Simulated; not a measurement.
# Charge state +2 of Si_Zn in ZnS (F-43m), part 2 of 2

Aim: the structure, spin and electronic states of Si_Zn in ZnS (F-43m) with charge +2. The model is a cell of 54 host atoms with 1 Zn taken out and 1 Si put in.

Plane-wave PAW DFT, r2SCAN; relaxation and single points of a defect supercell at fixed charge in a uniform background.

So far: The starting structure; Geometry, r2SCAN.

**3. Single point on the relaxed structure**

Level of this step: plane-wave PAW DFT, r2SCAN; single point of a charged defect supercell on the structure relaxed with r2SCAN; PAW set soft_1.

Defect states can disperse in a cell of this size, so the energy is taken again at a 2×2×2 shifted mesh, on the relaxed structure. This run also reports how far each state near the gap is spread.

The sampling is now a 2×2×2 shifted mesh.

Input file qp2.point/input.yaml:

```yaml
crystal:
  checkpoint: "../qp2.relax.run"
  host: checkpoint
total_charge: 2
basis:
  ecutwfc: 500
  xc_grid: 2
hamiltonian:
  xc: r2scan
  pseudopotentials: { kind: paw, paw: { folder: soft_1 } }
kpoints:
  mp_grid: { grid: [2, 2, 2], shift: [0.5, 0.5, 0.5] }
scf:
  occupations: { method: fermi_dirac, width: 0.01 }
  max_iter: 80
output:
  forces: true
  eigenvalues: true
  charged_corrections:
    epsilon: 6.09
    static_epsilon: 9.21
    defect_position: [0.666667, 0.333333, 0.666667]
  eigenstates: { localisation: true }
  populations: true
  band_densities: [{ bands: [v1, v1] }, { bands: [c1, c1] }]
  write_density: true
  write_potential: true
  volumetric_format: npy
checkpoint:
  read: "../qp2.relax.run"
  write: "../qp2.point.run"
  compress: false
  write_wavefunctions: false
  write_every: 100000
```

On the command line:

```console
$ dft run input.yaml --threads 4 --pin off --max-ram 15073MiB --backend cpu --events-out ev --progress --plain --runs-dir out
```

Numbers of over 12 decimals in the logs are rounded to 6 here.

The log of the run:

```text
[...]
crystal.checkpoint: the structure is that of <dir>, a `relax` run, at its step 6: its result, under r2scan at a charge of 2 e; 54 atoms read, 0 with a starting moment; crystal.structure_sha256 for this input is
[...]
Crystal: 54 atoms, lattice volume = 1057.178 Å³
Basis set: ecut = 500 eV, 26813 PW (Γ), exchange–correlation on 180×180×180 points (8 copies of the dense FFT grid, shifted against one another)
Bands: 292, of which v1, the nominal top of the filled ones, is band 238 counted from 1 (237 counted from 0)
Symmetry: 1 space group operations
[...]
k-points: 4 of 8 (time reversal used)
[...]
SCF iter   8: F=-111628.841291 eV  HF=-111628.841291 eV  |F-HF|=5.99e-8  |Δ(HF+E_count)|=   9.49e-9  Δρ=2.87e-6  dr2=4.80e-8  dr2_τ=6.34e-10  ethr=2.10e-11  ⟨swp⟩=19.5  Hψ=13441  notcnv=0
SCF 1 converged in 8 iterations: F = -111628.841291 eV  dr2 = 4.80e-8
[...]
SCF converged after 8 iterations
Free energy (F): -111628.841291 eV
[...]
Internal energy: -111628.841291 eV  (E = F + TS)
E sigma→0 (E₀):  -111628.841291 eV
Fermi energy:    6.916685 eV
[...]
--- Forces (eV/Å), atoms counted from 1 ---
  atom   1  Zn     0.02883232     0.02013636     0.02867493
  atom   2  S     -0.03111349    -0.01791192    -0.03202592
  [... 8 atoms left out ...]
  atom  11  Zn     0.02920861     0.02218883     0.02188796
  [... 10 atoms left out ...]
  atom  22  S     -0.11550376    -0.11301465    -0.11862440
  [... 1 atom left out ...]
  atom  24  S      0.04599220     0.04560365    -0.11194995
  atom  25  Zn     0.01270160     0.03353854     0.03784589
  [... 2 atoms left out ...]
  atom  28  S      0.05152926    -0.11436826     0.05089698
  [... 6 atoms left out ...]
  atom  35  Zn     0.01259422     0.03791395     0.02989719
  [... 4 atoms left out ...]
  atom  40  S     -0.10984707     0.04636942     0.04667188
  [... 2 atoms left out ...]
  atom  43  Zn     0.02346707     0.02380406     0.03027682
  [... 3 atoms left out ...]
  atom  47  Si     0.01301122     0.01682834     0.01267428
  [... 5 atoms left out ...]
  atom  53  Zn     0.02437919     0.03251021     0.02404591
  [... 1 atom left out ...]
  max |Σ_I F_I| component: 3.38e-4 eV/Å
--- Charged-cell corrections in eV (Makov–Payne, q = +2.000 e, ε = 6.090 of the electrons, 9.210 with the ions) ---
[...]
E_corr1          = +1.340772  (monopole, q²α_M/2εL)
  F Makov-Payne    = n/a  (the rows are of the electrons' constant alone; dft place-levels tells what screens the charge)
[...]
--- Band table (eV) ---
[...]
[... further k-points left out ...]
--- Löwdin populations: 54 sites ---
  site symbol       q [e]
     0     Zn     10.6647
     1      S      7.1091
  [... 8 atoms left out ...]
    10     Zn     10.6740
  [... 10 atoms left out ...]
    21      S      6.6941
  [... 1 atom left out ...]
    23      S      6.6952
    24     Zn     10.6748
  [... 2 atoms left out ...]
    27      S      6.6952
  [... 6 atoms left out ...]
    34     Zn     10.6748
  [... 4 atoms left out ...]
    39      S      6.6953
  [... 2 atoms left out ...]
    42     Zn     10.6739
  [... 3 atoms left out ...]
    46     Si      3.2668
  [... 5 atoms left out ...]
    52     Zn     10.6739
  [... 1 atom left out ...]
  spilling = 0.010389 (of n_electrons = 476.000000)
--- Band densities, each state counted as filled ---
  window                                       electrons  max residual (eV)  cut levels
  bands: [v1, v1]                               2.000000             3.0e-9           1
  bands: [c1, c1]                               2.000000             1.9e-4           0
```

It took 3.3 min on 4 threads of Intel Xeon Platinum 8259CL at 2.50GHz (Skylake/Cascade Lake), shared host; peak memory 7.1 GiB.

Under r2SCAN at a 2×2×2 shifted mesh the largest force component on this structure is 0.12 eV/Å, so it isn't at rest in these settings.

From eigenstates.tsv, first k-point; energies on the run's zero. The participation number counts the atoms that a state is spread over, of 54; bands count from 0.

| spin | band | energy (eV) | occupation | participation | largest share on | share |
| --- | --- | --- | --- | --- | --- | --- |
| both | 232 | 4.909 | 2.00 | 33.6 | S50 | 0.05 |
| both | 233 | 5.032 | 2.00 | 33.3 | S14 | 0.06 |
| both | 234 | 5.069 | 2.00 | 38.3 | S14 | 0.05 |
| both | 235 | 5.070 | 2.00 | 38.3 | S14 | 0.05 |
| both | 236 | 5.499 | 2.00 | 34.2 | S50 | 0.06 |
| both | 237 | 5.499 | 2.00 | 34.2 | S8 | 0.06 |
| both | 238 | 8.327 | 0.00 | 19.4 | Si47 | 0.14 |
| both | 239 | 8.941 | 0.00 | 32.5 | Si47 | 0.10 |
| both | 240 | 9.087 | 0.00 | 15.2 | Si47 | 0.19 |
| both | 241 | 9.088 | 0.00 | 15.2 | Si47 | 0.19 |
| both | 242 | 9.136 | 0.00 | 23.4 | Si47 | 0.13 |

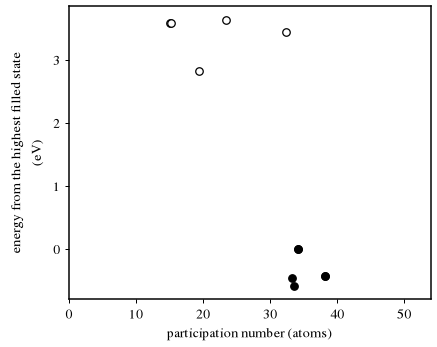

States next to the filling edge at the first k-point: energy against spread. Filled marks are occupied, open marks empty.

Under r2SCAN at the first k-point of a 2×2×2 shifted mesh, the highest filled state is spread over 34 of 54 atoms, and the lowest empty one, 2.83 eV above it, is spread over 19 of 54 atoms.

Löwdin populations of the atoms near the centre, and their excess over far atoms of the same element, which can also hold differences between inequivalent host sites (the log counts sites from 0):

| atom | distance from the centre (Å) | electrons | excess |
| --- | --- | --- | --- |
| Si47 | 0.01 | 3.267 | - |
| S22 | 2.16 | 6.694 | -0.418 |
| S28 | 2.16 | 6.695 | -0.417 |
| S24 | 2.17 | 6.695 | -0.417 |
| S40 | 2.18 | 6.695 | -0.416 |
| Zn53 | 3.85 | 10.674 | 0.007 |
| Zn43 | 3.85 | 10.674 | 0.007 |
| Zn11 | 3.86 | 10.674 | 0.007 |

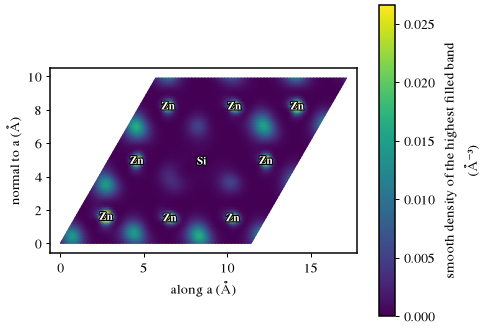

Smooth density of the highest filled band in the ac plane at fractional y = 0.333, through the centre, with atoms of Zn and Si within 0.45 Å of it.

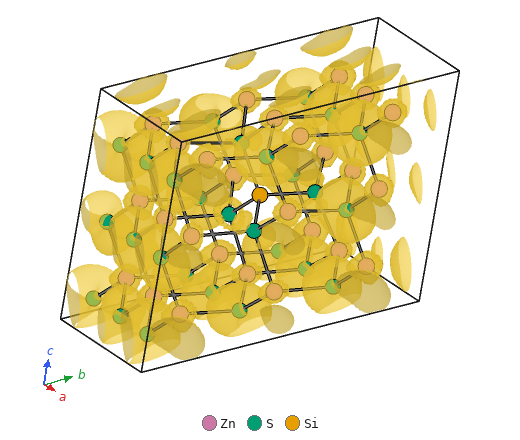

Surface of smooth density of the highest filled band = 0.0039 Å⁻³, which holds about 70 % of the integral of its size.

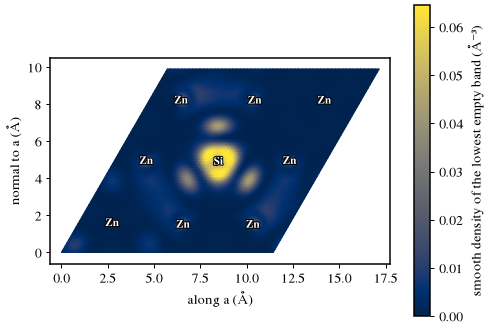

Smooth density of the lowest empty band in the ac plane at fractional y = 0.333, through the centre, with atoms of Zn and Si within 0.45 Å of it.

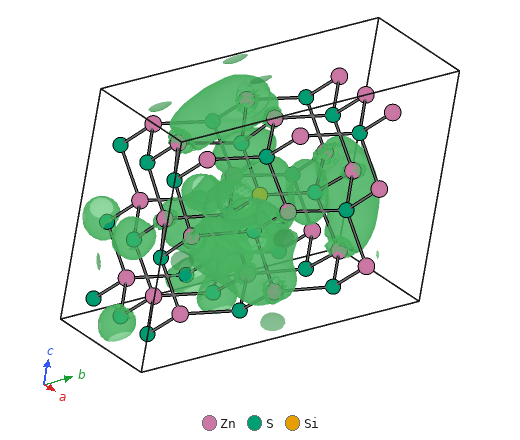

Surface of smooth density of the lowest empty band = 0.0044 Å⁻³, which holds about 70 % of the integral of its size.

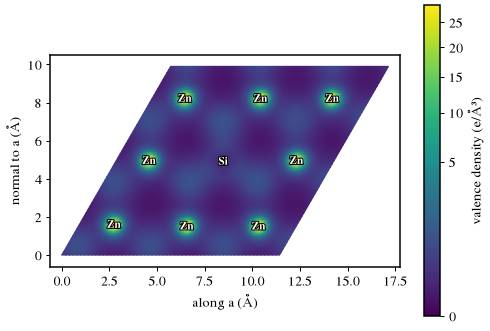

Valence density in the ac plane at fractional y = 0.333, through the centre, with atoms of Zn and Si within 0.45 Å of it. It is the smooth field of the valence electrons, not physical close to the nuclei. The colour scale is stretched toward low values.

From the caveats of place-levels on the r2SCAN run of this state at a 2×2×2 shifted mesh, each cut to its opening words:

- charge +2: it parts from the run at its places by a charge that spreads by about 2 Å along one vector (1.6 Å or more is wide), by its potential at epsilon 6.09, taken for [...]
- charge +2: its alignment with the host at atomic sites is doubtful: the mean over the far sites moves by -0.1315 eV from their farther parts to their nearer, more than [...]

**4. Results**

| Property | Result |
| --- | --- |
| charge | +2 |
| total moment | none, the run has no spin polarisation |
| energy gained in the first finished relaxation of this state as set up | 1.63 eV, from the randomly displaced start |
| largest displacement from the ideal sites | 0.18 Å |
| neighbours of Si47 | S 2.16, S 2.17, S 2.17, S 2.17, Zn 3.85, Zn 3.85, Zn 3.85, Zn 3.87, Zn 3.87, Zn 3.87, Zn 3.87, Zn 3.87, Zn 3.87, Zn 3.88 Å |
| move of Si47 off its site | 0.01 Å |
| highest filled state at the first k-point | spread over 34 of 54 atoms |
| lowest empty state at the first k-point | 2.83 eV above it, spread over 19 of 54 atoms |

In words: At charge +2 the cell relaxes by 1.63 eV from its start (a figure that depends in part on that start) in its first finished relaxation; after the last one (r2SCAN) atoms stand up to 0.18 Å from the ideal sites; at the first k-point the highest filled state is spread over 34 of 54 atoms and the lowest empty one lies 2.83 eV above it. place-levels (r2SCAN) holds charge +2 at 0 μB, and puts (+2/+1) at 2.04 eV (no change of the lowest state) above the valence top, with a gap of 2.70 eV. The energy fell by 1.634 eV from the randomly displaced start; against the sites as typed, S22 ends farthest off, by 0.18 Å, once the mean shift is taken out. Against a neutral run at the same places, place-levels reads the difference in charge as wide (2.00 Å where it is widest against the cell, wide from 1.62 Å); the carrier so read can be that of either run. Keep in mind: r2SCAN makes the gap too small and tends to spread out bound carriers; force components of up to 0.12 eV/Å remain in a run at the final settings.

[Logs are printed without paths, hosts, clocks, repeated set-up lines and the standing remarks that a program may print on its own settings, such as how far it seeks lower states.]

[Hosts, paths, dates, database ids (printed as entryN), source tags and the programs' standing remarks are cut or masked in the printed files.]

[A defect's name tells the site on which it was built; relaxed atoms can leave that site.]

[For some hosts the program warned that the k-mesh of the response run may be too coarse for force constants and the static dielectric constant; such warnings are not shown here.]
